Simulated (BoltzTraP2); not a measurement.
# AlAs: the thermopower peaks and the band gap

AlAs (space group F4̄3m, No. 216); a = 5.661 Å. Bands from the unnamed code with PBE, interpolated and summed by BoltzTraP2 with a constant relaxation time.

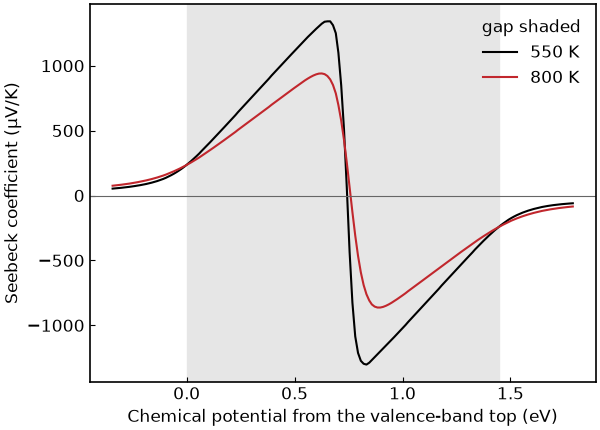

At 550 K S reaches 1342 µV/K on the hole side of the gap and −1303 µV/K on the electron side. It passes through zero at 0.74 eV, where the parts of holes and electrons cancel, close to the middle of the gap. The rule of Goldsmid and Sharp, E_g ≈ 2e|S|T at the largest |S|, gives 1.48 eV; the gap of these bands is 1.44 eV. PBE tends to make gaps too small, and the peaks with them. Spin–orbit coupling is left out; it would split the bands at the edges, which can change the curves for holes most.

Unless a measurement is named, the values are calculated.

Wall times in the study that this comes from, which may hold more runs than are used here (PBE, AlAs, 2 atoms), all on 4 threads of Arm Neoverse V2, shared host:

| program | run | k-mesh | cutoff | dense mesh | wall time |
| --- | --- | --- | --- | --- | --- |
| unnamed code | SCF | 8×8×8 | 420 eV | – | 0.62 s |
| unnamed code | SCF, dense-mesh levels and bands, from a saved state | 8×8×8 | 420 eV | 20×20×20 | 3.5 s |
| BoltzTraP2 | BoltzTraP2 interpolation and integration | – | – | 20×20×20 | 5.2 s |
